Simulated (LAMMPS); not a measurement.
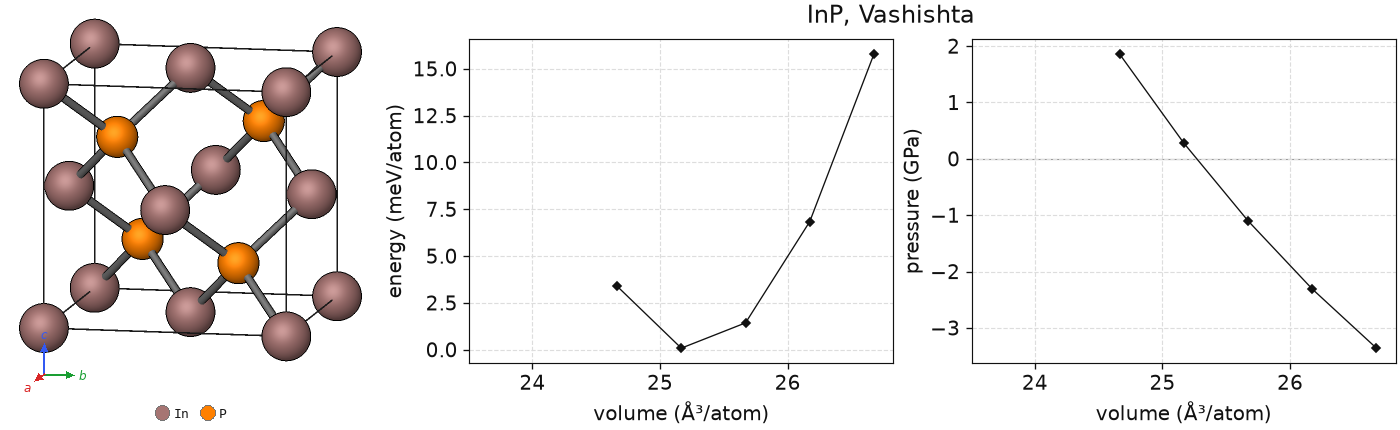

Plotted: energy and pressure against volume for InP, space group F-43m (No. 216). The conventional cell is drawn beside the plot.

Starting cell:
```
CELL_PARAMETERS angstrom
0.00000 2.93050 2.93050
2.93050 0.00000 2.93050
2.93050 2.93050 0.00000
ATOMIC_POSITIONS crystal
In 0.00000 0.00000 0.00000
P 0.75000 0.75000 0.75000
```

How it was computed, with LAMMPS 22 Jul 2025 update 4: interatomic potential or force field; energies at scaled volumes of the given cell, shape and fractions fixed unless a setting frees them, counted from the fit's minimum, third-order Birch-Murnaghan fit.

- method: Vashishta
- potentials: InP.vashishta

The points at volume 23.66 Å³/atom and 24.16 Å³/atom are left out of the plot. What values does the calculation give there?

| volume (Å³/atom) | energy (meV/atom) | pressure (GPa) |
| --- | --- | --- |
| 23.66 | 26.76 | 5.76 |
| 24.16 | 12.02 | 3.68 |

The LAMMPS run behind this took 0.12 s (wall time) on one thread of Arm Neoverse V2. Launch command: `lmp -in in.lammps -log none -nocite`. The host was shared with other jobs.
